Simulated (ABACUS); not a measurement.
# Run report: C, band-structure run

The run: band-structure run of C (4 atoms in the cell). Method and program: Kohn-Sham DFT of a periodic cell, M06-L, SG15 ONCV 1.2 PBE, no spin polarisation (ABACUS 3.10.1).

The structure derives from an entry of the Crystallography Open Database. It belongs to a series of runs on one base structure; here: bands on the converged density.

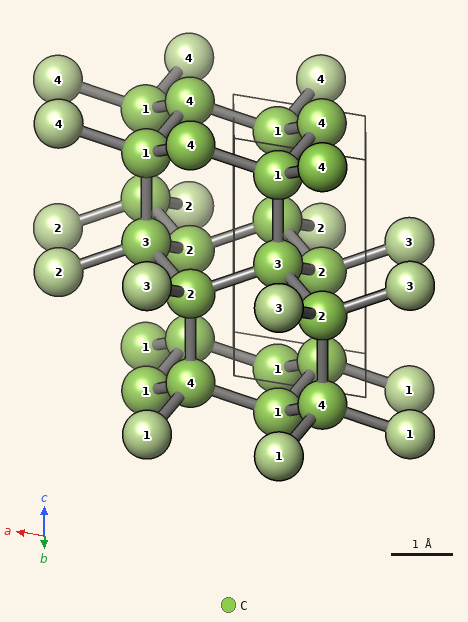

*The structure (ball-and-stick view of the cell of the calculation, repeated 2 × 2 × 1, seen at an oblique angle; neighbours outside the cell are drawn fainter; atoms are numbered from 1 in the order of the input).*

**Input**
```
INPUT_PARAMETERS
suffix              C
calculation         nscf
basis_type          pw
pseudo_dir          ./
symmetry            -1
dft_functional      MGGA_X_M06_L+MGGA_C_M06_L
ecutwfc             95.0
pseudo_rcut         10
nspin               1
nbands              18
ks_solver           dav
smearing_method     fd
smearing_sigma      0.00367493
scf_thr             1e-08
scf_nmax            100
mixing_type         broyden
mixing_beta         0.7
mixing_tau          1
init_chg            file
pw_diag_thr         1e-07
out_band            1
kpar                4
```

**File STRU**
```
ATOMIC_SPECIES
C 12.0110 C_ONCV_PBE-1.2.upf

LATTICE_CONSTANT
1.8897261246

LATTICE_VECTORS
2.5221000000 0.0000000000 0.0000000000
-1.2610500000 2.1842026709 0.0000000000
0.0000000000 0.0000000000 4.1186000000

ATOMIC_POSITIONS
Direct

C
0.0
4
0.6666666667 0.3333333333 0.9375000000 1 1 1
0.3333333333 0.6666666667 0.4375000000 1 1 1
0.6666666667 0.3333333333 0.5625000000 1 1 1
0.3333333333 0.6666666667 0.0625000000 1 1 1
```

**File KPT**
```
K_POINTS
12
Line
0.00000000 0.00000000 0.00000000 10 // G
0.50000000 0.00000000 0.00000000 10 // M
0.33333333 0.33333333 0.00000000 10 // K
0.00000000 0.00000000 0.00000000 10 // G
0.00000000 0.00000000 0.50000000 10 // A
0.50000000 0.00000000 0.50000000 10 // L
0.33333333 0.33333333 0.50000000 10 // H
0.00000000 0.00000000 0.50000000 1 // A
0.50000000 0.00000000 0.50000000 10 // L
0.50000000 0.00000000 0.00000000 1 // M
0.33333333 0.33333333 0.00000000 10 // K
0.33333333 0.33333333 0.50000000 1 // H
```

Launched with:
```bash
OMP_NUM_THREADS=1 mpirun -np 4 abacus > log
```

**What the program printed**
```
ABACUS v3.10.1

               Atomic-orbital Based Ab-initio Computation at UStc

 ------------------------------------------------------------------------------------

 READING GENERAL INFORMATION
                           global_out_dir = OUT.C/
                           global_in_card = INPUT
                               pseudo_dir = ./
                              orbital_dir =
                                    DSIZE = 4
                                    GSIZE = 1

 READING UNITCELL INFORMATION
                                    ntype = 1
                  lattice constant (Bohr) = 1.88973
              lattice constant (Angstrom) = 1

 READING ATOM TYPE 1
                               atom label = C
                      L=0, number of zeta = 1
                      L=1, number of zeta = 1
                      L=2, number of zeta = 1
             number of atom for this type = 4

                        TOTAL ATOM NUMBER = 4
DIRECT COORDINATES
    atom                   x                   y                   z     mag                  vx                  vy                  vz
taud_C1            0.6666666667        0.3333333333        0.9375000000  0.0000        0.0000000000        0.0000000000        0.0000000000
taud_C2            0.3333333333        0.6666666667        0.4375000000  0.0000        0.0000000000        0.0000000000        0.0000000000
taud_C3            0.6666666667        0.3333333333        0.5625000000  0.0000        0.0000000000        0.0000000000        0.0000000000
taud_C4            0.3333333333        0.6666666667        0.0625000000  0.0000        0.0000000000        0.0000000000        0.0000000000

                          Volume (Bohr^3) = 153.109
                             Volume (A^3) = 22.6884

 Lattice vectors: (Cartesian coordinate: in unit of a_0)
              +2.5221                  +0                  +0
             -1.26105             +2.1842                  +0
                   +0                  +0             +4.1186
 Reciprocal vectors: (Cartesian coordinate: in unit of 2 pi/a_0)
            +0.396495           +0.228916                  -0
                   -0           +0.457833                  -0
                   +0                  -0           +0.242801
 The esolver type has been set to : ksdft_pw

                PAO radial cut off (Bohr) = 10

 Read in pseudopotential file is C_ONCV_PBE-1.2.upf
                     pseudopotential type = NC
          exchange-correlation functional = PBE
                 nonlocal core correction = 0
                        valence electrons = 4
                                     lmax = 1
                           number of zeta = 0
                     number of projectors = 4
                           L of projector = 0
                           L of projector = 0
                           L of projector = 1
                           L of projector = 1
 XC functional updated to : MGGA_X_M06_L+MGGA_C_M06_L
          exchange-correlation functional = MGGA_X_M06_L+MGGA_C_M06_L
     initial pseudo atomic orbital number = 0

 SETUP THE ELECTRONS NUMBER
             electron number of element C = 4
       total electron number of element C = 16
            AUTOSET number of electrons:  = 16
                           occupied bands = 8
                                   NBANDS = 18
                                   NLOCAL = 36

 SETUP THE PLANE WAVE BASIS
 energy cutoff for charge/potential (unit:Ry) = 380
            fft grid for charge/potential = [ 30, 30, 50 ]
                        fft grid division = [ 1, 1, 1 ]
        big fft grid for charge/potential = [ 30, 30, 50 ]
                                     nbxx = 45000
                                     nrxx = 45000

 SETUP PLANE WAVES FOR CHARGE/POTENTIAL
                    number of plane waves = 19087
                         number of sticks = 595

 PARALLEL PW FOR CHARGE/POTENTIAL
     PROC   COLUMNS(POT)             PW
        1            595          19087
 --------------- sum -------------------
        1            595          19087
                            number of |g| = 971
                                  max |g| = 34.2256
                                  min |g| = 0

----------- Double Check Mixing Parameters Begin ------------
mixing_type: broyden
mixing_beta: 0.7
mixing_gg0: 1
mixing_gg0_min: 0.1
mixing_ndim: 8
----------- Double Check Mixing Parameters End ------------

 SETUP K-POINTS
                                    nspin = 1
                                   nkstot = 93
K-POINTS DIRECT COORDINATES
 KPOINTS    DIRECT_X    DIRECT_Y    DIRECT_Z  WEIGHT
       1  0.00000000  0.00000000  0.00000000  1.0000
       2  0.05000000  0.00000000  0.00000000  1.0000
       3  0.10000000  0.00000000  0.00000000  1.0000
       4  0.15000000  0.00000000  0.00000000  1.0000
       5  0.20000000  0.00000000  0.00000000  1.0000
       6  0.25000000  0.00000000  0.00000000  1.0000
       7  0.30000000  0.00000000  0.00000000  1.0000
       8  0.35000000  0.00000000  0.00000000  1.0000
       9  0.40000000  0.00000000  0.00000000  1.0000
      10  0.45000000  0.00000000  0.00000000  1.0000
      11  0.50000000  0.00000000  0.00000000  1.0000
      12  0.48333333  0.03333333  0.00000000  1.0000
      13  0.46666667  0.06666667  0.00000000  1.0000
      14  0.45000000  0.10000000  0.00000000  1.0000
      15  0.43333333  0.13333333  0.00000000  1.0000
      16  0.41666666  0.16666666  0.00000000  1.0000
      17  0.40000000  0.20000000  0.00000000  1.0000
      18  0.38333333  0.23333333  0.00000000  1.0000
      19  0.36666666  0.26666666  0.00000000  1.0000
      20  0.35000000  0.30000000  0.00000000  1.0000
      21  0.33333333  0.33333333  0.00000000  1.0000
      22  0.30000000  0.30000000  0.00000000  1.0000
      23  0.26666666  0.26666666  0.00000000  1.0000
      24  0.23333333  0.23333333  0.00000000  1.0000
      25  0.20000000  0.20000000  0.00000000  1.0000
      26  0.16666666  0.16666666  0.00000000  1.0000
      27  0.13333333  0.13333333  0.00000000  1.0000
      28  0.10000000  0.10000000  0.00000000  1.0000
      29  0.06666667  0.06666667  0.00000000  1.0000
      30  0.03333333  0.03333333  0.00000000  1.0000
[... 63 further k points ...]

           k-point number in this process = 24
       minimum distributed K point number = 23

[... K-POINTS CARTESIAN COORDINATES: 24 rows ...]

[... K-POINTS DIRECT COORDINATES: 24 rows ...]

 SETUP PLANE WAVES FOR WAVE FUNCTIONS
     energy cutoff for wavefunc (unit:Ry) = 95
              fft grid for wave functions = [ 30, 30, 50 ]
                    number of plane waves = 3039
                         number of sticks = 169

 PARALLEL PW FOR WAVE FUNCTIONS
     PROC   COLUMNS(POT)             PW
        1            169           3039
 --------------- sum -------------------
        1            169           3039

 SETUP NONLOCAL PSEUDOPOTENTIALS IN PLANE WAVE BASIS
 C non-local projectors:
 projector 1 L=0
 projector 2 L=0
 projector 3 L=1
 projector 4 L=1
      TOTAL NUMBER OF NONLOCAL PROJECTORS = 32

 Init Non-Local PseudoPotential table :
 Init Non-Local-Pseudopotential done.

                                     npwx = 2408

 -------------------------------------------
 NONSELF-CONSISTENT
 -------------------------------------------
                                 init_chg = file
 try to read charge from file
 Read in the charge density: OUT.C//C-CHARGE-DENSITY.restart
 try to read kinetic energy density from file
 Read in the kinetic energy density: OUT.C//C-TAU-DENSITY.restart

 PW ALGORITHM --------------- ION=   1  ELEC=   1--------------------------------
 k(1/93) Iter steps (avg)=20 threshold=1e-07
 k(2/93) Iter steps (avg)=20 threshold=1e-07
 k(3/93) Iter steps (avg)=20 threshold=1e-07
 k(4/93) Iter steps (avg)=18 threshold=1e-07
 k(5/93) Iter steps (avg)=18 threshold=1e-07
 k(6/93) Iter steps (avg)=17 threshold=1e-07
 k(7/93) Iter steps (avg)=16 threshold=1e-07
 k(8/93) Iter steps (avg)=17 threshold=1e-07
 k(9/93) Iter steps (avg)=17 threshold=1e-07
 k(10/93) Iter steps (avg)=19 threshold=1e-07
 k(11/93) Iter steps (avg)=20 threshold=1e-07
 k(12/93) Iter steps (avg)=20 threshold=1e-07
 k(13/93) Iter steps (avg)=20 threshold=1e-07
 k(14/93) Iter steps (avg)=19 threshold=1e-07
 k(15/93) Iter steps (avg)=19 threshold=1e-07
 k(16/93) Iter steps (avg)=19 threshold=1e-07
 k(17/93) Iter steps (avg)=18 threshold=1e-07
 k(18/93) Iter steps (avg)=26 threshold=1e-07
 k(19/93) Iter steps (avg)=19 threshold=1e-07
 k(20/93) Iter steps (avg)=23 threshold=1e-07
 k(21/93) Iter steps (avg)=21 threshold=1e-07
 k(22/93) Iter steps (avg)=20 threshold=1e-07
 k(23/93) Iter steps (avg)=18 threshold=1e-07
 k(24/93) Iter steps (avg)=17 threshold=1e-07
[... levels at 24 k points of this process ...]

 Density error is 0.00000000000
                          Error Threshold = 1.00000000000e-07
----------------------------------------------------------
     Energy           Rydberg                 eV
----------------------------------------------------------
 E_KohnSham     -45.2862626404       -616.1512130346
 E_KS(sigma->0) -45.2862626404       -616.1512130346
 E_Harris       -45.2862626404       -616.1512130346
 E_band         4.8420404504         65.8793400723
 E_one_elec     15.9578421643        217.1175812188
 E_Hartree      3.9992873246         54.4130955543
 E_xc           -14.1698954907       -192.7913187385
 E_Ewald        -51.0734966386       -694.8905710691
 E_entropy(-TS) -0.0000000000        -0.0000000000
 E_descf        0.0000000000         0.0000000000
 E_exx          0.0000000000         0.0000000000
 E_Fermi        1.1912084220         16.2072220443
----------------------------------------------------------

 charge density convergence is achieved
 final etot is -616.15121303 eV
 EFERMI = 16.207222044 eV

 STATE ENERGY(eV) AND OCCUPATIONS    NSPIN == 1
 1/24 kpoint (Cartesian) = 0.0000 0.0000 0.0000 (2359 pws)
       1       -9.14240      0.0215054
       2       -3.20860      0.0215054
       3      -0.493711      0.0215054
       4        10.2515      0.0215054
       5        10.2515      0.0215054
       6        13.1882      0.0215054
       7        13.6824      0.0215054
       8        13.6824      0.0215054
       9        18.8868    1.14274e-25
      10        18.8868    1.14274e-25
      11        19.9912    2.91914e-35
      12        21.8145    4.25364e-51
      13        23.8953    3.58596e-69
      14        23.8953    3.58596e-69
      15        28.5272        0.00000
      16        31.7492        0.00000
      17        33.0844        0.00000
      18        34.5911        0.00000

 2/24 kpoint (Cartesian) = 0.019825 0.011446 0.0000 (2393 pws)
       1       -9.07889      0.0215054
       2       -3.15057      0.0215054
       3      -0.436974      0.0215054
       4        9.91557      0.0215054
       5        10.1170      0.0215054
       6        13.0822      0.0215054
       7        13.3959      0.0215054
       8        13.5613      0.0215054
       9        18.9418    3.80126e-26
      10        19.0658    3.18644e-27
      11        20.1154    2.43691e-36
      12        22.0334    5.32989e-53
      13        23.9589    1.00530e-69
      14        24.1080    5.09407e-71
      15        28.6054        0.00000
      16        31.7401        0.00000
      17        32.9983        0.00000
      18        33.8801        0.00000

 3/24 kpoint (Cartesian) = 0.039649 0.022892 0.0000 (2405 pws)
       1       -8.88858      0.0215054
       2       -2.97668      0.0215054
       3      -0.268489      0.0215054
       4        9.01471      0.0215054
       5        9.75607      0.0215054
       6        12.6266      0.0215054
       7        12.7808      0.0215054
       8        13.2330      0.0215054
       9        19.0178    8.31727e-27
      10        19.5481    2.06177e-31
      11        20.4233    5.15492e-39
      12        22.6568    2.05294e-58
      13        24.1234    3.74626e-71
      14        24.7067    3.21266e-76
      15        28.8491        0.00000
      16        31.2403        0.00000
      17        32.7457        0.00000
      18        32.9954        0.00000

 4/24 kpoint (Cartesian) = 0.059474 0.034337 0.0000 (2393 pws)
       1       -8.57243      0.0215054
       2       -2.68761      0.0215054
       3     0.00537078      0.0215054
       4        7.76310      0.0215054
       5        9.25989      0.0215054
       6        11.5465      0.0215054
       7        12.3116      0.0215054
       8        12.7751      0.0215054
       9        19.0175    8.36533e-27
      10        20.2051    4.05103e-37
      11        20.8090    2.29981e-42
      12        23.5150    7.20865e-66
      13        24.3281    6.25010e-73
      14        25.5975    5.88884e-84
      15        29.2695        0.00000
      16        30.0052        0.00000
      17        32.3433        0.00000
      18        32.8704        0.00000

 5/24 kpoint (Cartesian) = 0.079299 0.045783 0.0000 (2399 pws)
       1       -8.13217      0.0215054
       2       -2.28469      0.0215054
       3       0.369729      0.0215054
       4        6.34671      0.0215054
       5        8.71667      0.0215054
       6        10.2963      0.0215054
       7        11.6983      0.0215054
       8        12.2668      0.0215054
       9        18.9423    3.76453e-26
      10        20.8943    4.17876e-43
      11        21.2138    7.00729e-46
      12        24.2477    3.11994e-72
      13        24.5211    1.31501e-74
      14        26.6721        0.00000
      15        29.0439        0.00000
      16        29.8384        0.00000
      17        31.8358        0.00000
      18        32.8125        0.00000

 6/24 kpoint (Cartesian) = 0.099124 0.057229 0.0000 (2399 pws)
       1       -7.57074      0.0215054
       2       -1.77013      0.0215054
       3       0.786403      0.0215054
       4        4.90891      0.0215054
       5        8.19021      0.0215054
       6        8.96957      0.0215054
       7        10.9674      0.0215054
       8        11.7690      0.0215054
       9        18.8239    4.02430e-25
      10        21.4986    2.35501e-48
      11        21.6162    2.24393e-49
      12        24.3641    3.04220e-73
      13        24.6908    4.41664e-76
      14        27.8268        0.00000
      15        28.9950        0.00000
      16        30.3490        0.00000
      17        31.4216        0.00000
      18        32.8283        0.00000

[... levels at 18 further k points ...]

 --------------------------------------------
 !FINAL_ETOT_IS -616.1512130346192 eV
 --------------------------------------------

 Output bands in file: OUT.C/BANDS_1.dat
```

**Standard output**
```
ABACUS v3.10.1

               Atomic-orbital Based Ab-initio Computation at UStc

 dft_functional readin is: MGGA_X_M06_L+MGGA_C_M06_L
 dft_functional in pseudopot file is: PBE
 Please make sure this is what you need
 UNIFORM GRID DIM        : 30 * 30 * 50
 UNIFORM GRID DIM(BIG)   : 30 * 30 * 50
func,idMGGA_X_M06_L 203
func,idMGGA_C_M06_L 233
 ---------------------------------------------------------
 ---------------------------------------------------------
 SPIN    KPOINTS         PROCESSORS  THREADS
 1       93              4           4
 ---------------------------------------------------------
 Use plane wave basis
 ---------------------------------------------------------
 ELEMENT NATOM       XC
 C       4
 ---------------------------------------------------------
 Initial plane wave basis and FFT box
 ---------------------------------------------------------
 -------------------------------------------
 NONSELF-CONSISTENT :
 -------------------------------------------
 START CHARGE      : file
 ITER       ETOT/eV          EDIFF/eV         DRHO         DKIN     TIME/s
 DA1     -6.16151213e+02   0.00000000e+00   0.0000e+00   0.0000e+00  22.49
```

**Results in brief**

```csv
quantity,value
outcome,converged
space group (tolerance 0.01 Å),P6₃/mmc (194)
electrons treated,16
Fermi energy of the self-consistent step,16.183 eV
gap on the band path,3.81 eV
hardware,"4 threads of Intel Xeon (Sapphire Rapids), 16 GiB of memory available, shared host"
wall time,23 s (CPU time 91 s)
peak memory,0.36 GiB
```
